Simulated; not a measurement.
# Li₃MnO₄: magnetic order against temperature

Li₃MnO₄ (space group P1, No. 1), a = 2.853 Å, b = 5.083 Å, c = 5.085 Å, α = 109.0°, β = 90.1° and γ = 90.2°. Classical Heisenberg spins (768 of them), simulated by Monte Carlo with exchange couplings computed with PBEsol with a Hubbard term (U − J = 4.0 eV on Mn, a chosen value on which the result depends).

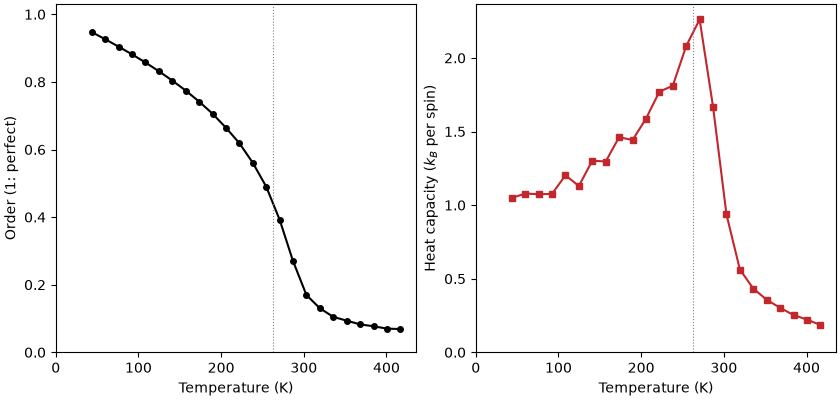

The heat capacity peaks near 263 K, where the ferromagnetic order breaks down; the grid of temperatures makes this uncertain by some 16 K. Mean-field theory with the same couplings puts the transition at 351 K, about 30 % higher, because it leaves out the fluctuations of neighbouring spins. Couplings and temperature belong to the order that was computed; the real material may order differently. Above the peak a little order remains because the simulated piece of crystal is finite, and the scatter of the points is statistical. Towards low temperature the heat capacity tends to one k_B per spin, not to zero: the spins are classical vectors.

Whether Li₃MnO₄ takes this structure at room conditions isn't tested here.

Run time: 33 min on 4 threads of Arm Neoverse V1, shared host (SCF, exchange couplings and bands, from a saved state, PBEsol+U, spin-polarised, Li3MnO4, 8 atoms, k-mesh 12×6×6, cutoff 420 eV). The earlier runs whose files it reads are not counted.
